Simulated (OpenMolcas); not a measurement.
Run report: C$_{2}$HF$_{2}$Ge, single-point calculation (part 1 of 2)

C$_{2}$HF$_{2}$Ge, multiplicity 4, SMILES C#[C][Ge]([F])[F], computed with B3LYP/6-31G*, UKS (OpenMolcas 26.06).

The geometry is that of the parent species in another charge or spin state. The geometry comes from this level: PBE0-D4/def2-TZVP.

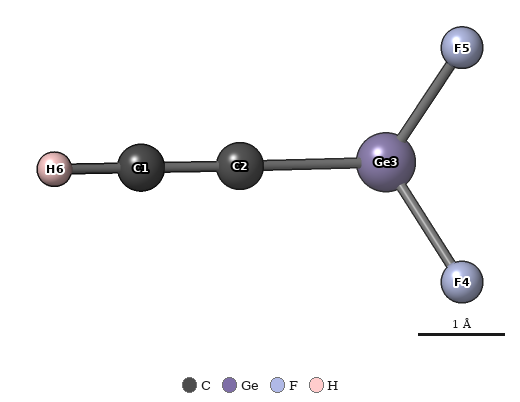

Figure 1. The structure (ball-and-stick view, seen at an oblique angle; atoms are numbered from 1 in the order of the input). Sticks mark near contacts. Bond lengths as drawn: C–C 1.21 Å, C–Ge 1.89 Å, C–H 1.07 Å and F–Ge 1.73 Å.

### Input
```
&GATEWAY
 BasLib
 $CurrDir
 Coord
 6
 angstrom
 C       -0.190100       0.518400       1.692900
 C       -0.131400       0.204200       0.530300
 Ge      -0.289600      -0.139700      -1.323100
 F       -0.276600      -1.850600      -1.565100
 F        1.142900       0.424100      -2.108200
 H       -0.213200       0.779700       2.727000
 Basis
 6-31Gs
 Group
 NoSym

&SEWARD
 GridInput
 Grid=UltraFine
 End of Grid

&SCF
 UHF
 Spin
 4
 KSDFT
 B3LYP
 Thresholds
 1e-10 1e-07 1e-07 1e-05
 PrOrbitals
 1 1
```

Run on 1 thread of Intel Xeon (Granite Rapids), 64 GiB of memory available, shared host.

Run as:
```bash
export MOLCAS_MEM=1860
pymolcas job.inp > job.log
```

### What the program printed
```
--- Start Module: gateway ---

                                              &GATEWAY

                       available to each process: 1.9 GB of memory, 1 thread

 Basis Set     1 Label: C.6-31GS
 Basis set is read from library:.
 basistype.tbl is not found

 Basis Set     2 Label: GE.6-31GS
 Basis set is read from library:.
 basistype.tbl is not found

 Basis Set     3 Label: F.6-31GS
 Basis set is read from library:.
 basistype.tbl is not found

 Basis Set     4 Label: H.6-31GS
 Basis set is read from library:.
 basistype.tbl is not found

++    Symmetry information:
      ---------------------

                    Character Table for C1

                             E
                    a        1  x, y, xy, Rz, z, xz, Ry, yz, Rx, I
--

++    Basis set information:
      ----------------------

      Basis set label: C.6-31GS.........

      Electronic valence basis set:
      ------------------
      Associated Effective Charge   6.000000 au
      Associated Actual Charge      6.000000 au
      Nuclear Model: Point charge

      Shell  nPrim  nBasis  Cartesian Spherical Contaminant
         s      10       3        X
         p       4       2        X
         d       1       1                 X

      Basis set label: GE.6-31GS.........

      Electronic valence basis set:
      ------------------
      Associated Effective Charge  32.000000 au
      Associated Actual Charge     32.000000 au
      Nuclear Model: Point charge

      Shell  nPrim  nBasis  Cartesian Spherical Contaminant
         s      22       5        X
         p      16       4        X
         d       5       3                 X

      Basis set label: F.6-31GS.........

      Electronic valence basis set:
      ------------------
      Associated Effective Charge   9.000000 au
      Associated Actual Charge      9.000000 au
      Nuclear Model: Point charge

      Shell  nPrim  nBasis  Cartesian Spherical Contaminant
         s      10       3        X
         p       4       2        X
         d       1       1                 X

      Basis set label: H.6-31GS.........

      Electronic valence basis set:
      ------------------
      Associated Effective Charge   1.000000 au
      Associated Actual Charge      1.000000 au
      Nuclear Model: Point charge

      Shell  nPrim  nBasis  Cartesian Spherical Contaminant
         s       4       2        X
--

++    Molecular structure info:
      -------------------------

                    ************************************************
                    **** Cartesian Coordinates / bohr, angstrom ****
                    ************************************************

     Center  Label                x              y              z                     x              y              z
        1      C1              -0.359237       0.979634       3.199117             -0.190100       0.518400       1.692900
        2      C2              -0.248310       0.385882       1.002122             -0.131400       0.204200       0.530300
        3      GE3             -0.547265      -0.263995      -2.500297             -0.289600      -0.139700      -1.323100
        4      F4              -0.522698      -3.497127      -2.957610             -0.276600      -1.850600      -1.565100
        5      F5               2.159768       0.801433      -3.983921              1.142900       0.424100      -2.108200
        6      H6              -0.402890       1.473419       5.153283             -0.213200       0.779700       2.727000

                    ***************************************
                    *    InterNuclear Distances / bohr    *
                    ***************************************

               1 C1            2 C2            3 GE3           4 F4            5 F5            6 H6
    1 C1       0.000000
    2 C2       2.278516        0.000000
    3 GE3      5.836548        3.574724        0.000000
    4 F4       7.614027        5.552705        3.265407        0.000000
    5 F5       7.614012        5.552670        3.265624        5.169773        0.000000
    6 H6       2.016059        4.294039        7.849633        9.513531        9.513531        0.000000

                    *******************************************
                    *    InterNuclear Distances / angstrom    *
                    *******************************************

               1 C1            2 C2            3 GE3           4 F4            5 F5            6 H6
    1 C1       0.000000
    2 C2       1.205739        0.000000
    3 GE3      3.088568        1.891662        0.000000
    4 F4       4.029170        2.938365        1.727979        0.000000
    5 F5       4.029162        2.938346        1.728094        2.735726        0.000000
    6 H6       1.066852        2.272308        4.153847        5.034344        5.034344        0.000000

                    **************************************
                    *    Valence Bond Angles / degree    *
                    **************************************
                          Atom centers                 Phi
                      2 C2       1 C1       6 H6       178.19
--

            Nuclear Potential Energy            338.43949497 au

--- Stop Module: gateway /rc=_RC_ALL_IS_WELL_ ---

--- Start Module: seward ---

                                              &SEWARD

                       available to each process: 1.9 GB of memory, 1 thread

               SEWARD will generate:
                  Multipole Moment integrals up to order  2
                  Kinetic Energy integrals
                  Nuclear Attraction integrals (point charge)
                  One-Electron Hamiltonian integrals
                  Velocity integrals
                  Orbital angular momentum around ( -0.1245  -0.3860  -1.9068 )
                  Velocity quadrupole around ( -0.1245  -0.3860  -1.9068 )
                  Two-Electron Repulsion integrals

                   Integrals are discarded if absolute value <: 1.00E-14
                   Integral cutoff threshold is set to       <: 1.00E-16

            Nuclear Potential Energy            338.43949497 au

      Basis set specifications :
      Symmetry species         a
      Basis functions           90

--- Stop Module: seward /rc=_RC_ALL_IS_WELL_ ---
--- Module seward spent 2 seconds ---

--- Start Module: scf ---

                                                &SCF

                       available to each process: 1.9 GB of memory, 1 thread

++    Input section:
      --------------

      Header of the integral files:

      Cartesian coordinates in angstrom:
      -----------------------------------------------------
      No.  Label        X            Y            Z
      -----------------------------------------------------
       1   C1        -0.19010000   0.51840000   1.69290000
       2   C2        -0.13140000   0.20420000   0.53030000
       3   GE3       -0.28960000  -0.13970000  -1.32310000
       4   F4        -0.27660000  -1.85060000  -1.56510000
       5   F5         1.14290000   0.42410000  -2.10820000
       6   H6        -0.21320000   0.77970000   2.72700000
      -----------------------------------------------------
      Nuclear repulsion energy =  338.43949497
--

++    Orbital specifications:
      -----------------------

      Symmetry species               1
                                     a
      Frozen orbitals                0
      Start temperature = 0.500
      End temperature   = 0.010
      Temperature Factor= 0.460
      Deleted orbitals               0
      Total number of orbitals      90
      Number of basis functions     90
--

      Molecular charge                           0.000

      Numerical integration parameters
      --------------------------------
      Radial quadrature type:                         MHL
      Size of radial grid:                            99
      Lebedev angular grid:                           41
      Angular grid pruned with the crowding factor:  1.00E+10
                                 and fading factor:  1.00E+01
      Screening threshold for integral computation:   1.00E-11
      Radial quadrature accuracy:                     1.00E-25
      Maximum batch size:                             128
      AO values are stored on disk
      The same grid will be used for all iterations.

      DFT functional specifications
      -----------------------------
      Using Libxc version: 6.2.2
      Please cite the following reference:
      S. Lehtola, C. Steigemann, M. J.T. Oliveira, and M. A.L. Marques.,  SoftwareX 7, 1–5 (2018) doi:10.1016/j.softx.2017.11.002

      * B3LYP

++    Optimization specifications:
      ----------------------------

      SCF Algorithm: Conventional USCF
      D(i)-D(i-1) density differences are used
      Number of density matrices in core                 5
      Maximum number of NDDO SCF iterations            400
      Maximum number of HF SCF iterations              400
      Threshold for SCF energy change             1.00E-10
      Threshold for density matrix                1.00E-07
      Threshold for Fock matrix                   1.00E-07
      Threshold for linear dependence             1.00E-09
      Threshold at which DIIS is turned on        1.50E-01
      Maximum depth in the DIIS procedure                5
      Maximum depth in the BFGS Hessian update          30
      Threshold at which QNR/C2DIIS is turned on  7.50E-02
      Threshold for Norm(delta) (QNR/C2DIIS)      1.00E-05
      All orbitals punched on: UHFORB
--

      Input vectors read from INPORB
      Orbital file label: *Guess orbitals

++ Convergence information
                               UHF B3LYP      iterations: Energy and convergence statistics

Iter     Tot. B3LYP      One-elec.       Two-elec.     Energy      Max Dij or  Max Fij      DNorm      TNorm      AccCon     Time
         Energy          Energy          Energy        Change      Delta Norm                                                in Sec.

 The total and one-electron energies are shifted by a value of      2000. a.u.

   1  -346.635404066 -2004.725378601  1319.650479562   0.00E+00    4.91E-01*   3.01E+00*    1.34E+01   3.58E+02   None         1.
   2  -338.223604187 -2086.255085138  1409.591985978   8.41E+00*   1.19E-01*   4.96E-01*    1.56E+01   3.68E+02   EDIIS        1.
   3  -352.191627476 -2041.166473621  1350.535351172  -1.40E+01*   3.74E-01*   1.01E-01*    6.57E+00   3.61E+02   EDIIS        1.
   4  -352.327887249 -2034.239008258  1343.471626037  -1.36E-01*   2.28E-01*   1.05E-01*    3.41E+00   3.61E+02   EDIIS        1.
   5  -352.596026232 -2040.397016503  1349.361495298  -2.68E-01*   2.46E-01*   1.08E-01*    2.51E+00   3.61E+02   EDIIS        1.
   6  -352.510224085 -2035.111398491  1344.161679433   8.58E-02*   3.83E-01*   8.79E-02*    1.61E+00   3.61E+02   EDIIS        1.
   7  -352.774604023 -2043.043460405  1351.829361409  -2.64E-01*   2.67E-01*   7.00E-02*    1.75E+00   3.62E+02   EDIIS        1.
   8  -352.995211979 -2037.640868417  1346.206161465  -2.21E-01*   2.10E-01*   7.73E-02*    1.40E+00   3.61E+02   EDIIS        1.
   9  -352.957653825 -2041.148011440  1349.750862642   3.76E-02*   5.80E-02*   2.83E-02*    8.92E-01   3.62E+02   EDIIS        1.
  10  -353.015606518 -2039.673742248  1348.218640758  -5.80E-02*   7.90E-02*   1.96E-02*    2.54E-01   3.61E+02   EDIIS        1.
  11  -353.012829207 -2038.322624534  1346.870300354   2.78E-03*   3.86E-02*   1.01E-02*    2.79E-01   3.61E+02   EDIIS        1.

       Fermi aufbau procedure completed!
      nOcc(alpha)=   33
      nOcc(beta) =   30
```

The OpenMolcas run behind this (6 atoms in its input) took 44 s of wall time on one thread of Intel Xeon 6975P-C (Granite Rapids). The machine was shared with other jobs.
